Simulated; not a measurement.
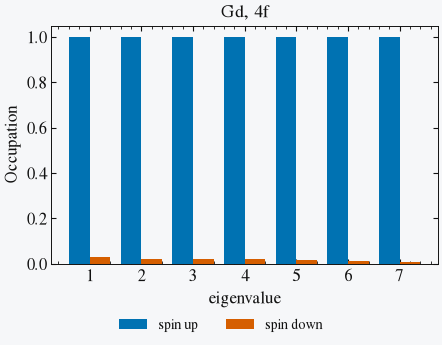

Eigenvalues of the local occupation matrix of the f shell (Löwdin-orthogonalised atomic projectors).

The material is GdSi₂Ni, space group Cmcm, 8 atoms in the cell; a = 8.44 Å, b = 8.44 Å, c = 3.99 Å, α = 90.00°, β = 90.00°, γ = 152.24°.

Level of theory: DFT PBE, scalar-relativistic, plane waves, PAW, spin-polarised, 4×4×4 k mesh, 420 eV cutoff.

Question: How many states of the shell are filled, counting eigenvalues over 0.6?

Answer: Counting eigenvalues over 0.6 as filled, Gd has 7 filled f states (f⁷), 7 up and 0 down; the eigenvalues sum to 7.1.

The run may have settled in a state above the lowest, so this need not be the ground state. The k mesh is coarse for this system. Spin-orbit coupling is left out, which matters for Gd. Open shells can settle in several states, and this one need not be the lowest.

Time and hardware: the PBE single point behind this (8 atoms in its input) took 9.7 s (wall time) on 8 threads of Arm Neoverse V1, with a peak memory of 0.86 GiB. The host was shared, so the time is rough. The program was a development build.
